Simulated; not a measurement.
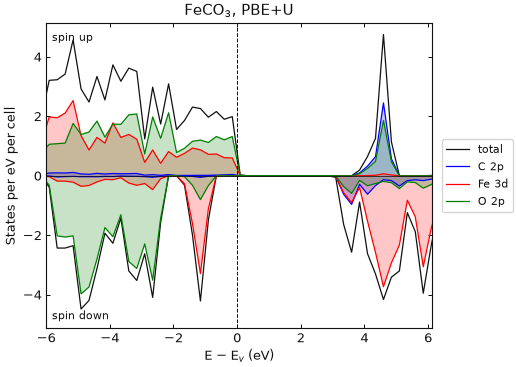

Density of states. Energies are counted from the top of the valence band. The partial curves are projected on Löwdin-orthogonalised atomic shells. Spin-down states are drawn negative.

Calculation on FeCO₃, space group R-3c, 10 atoms in the cell, a database entry, rescaled.

Level of theory: DFT with PBE, PAW plane waves, Ueff = 6.13 eV on Fe d, spin-polarised, 5×5×5 k mesh, 420 eV cutoff.

Is there a gap at the Fermi level, and how wide?

There is a gap; over the k points computed it is 3.14 eV.

What is the character of the states on either side of the gap?

By projected weight, the top eV of the valence band is O 2p (55 %) and Fe 3d (40 %); the bottom eV of the conduction band is Fe 3d (40 %), C 2p (35 %) and O 2p (20 %).

What do the unequal spin channels mean for the moment?

The two spin channels differ: the cell has a net moment of 8.0 μB, with spin up in the majority.

Gaps of Fe, Co and Ni magnets come out somewhat low on these PAW datasets. This magnetic state lies 5 meV an atom above the lowest one found. The run kept no symmetry, so the electronic state (orbital or magnetic order) can be less symmetric than the lattice. The atoms aren't at rest in this cell (largest force 1.7 eV/Å), so the relaxed material can differ. The cell is at 73 GPa in this functional.

Timing: the run behind this (10 atoms in its input) needed 2 min of wall time on 2 threads (processor not recorded). The program was a development build.
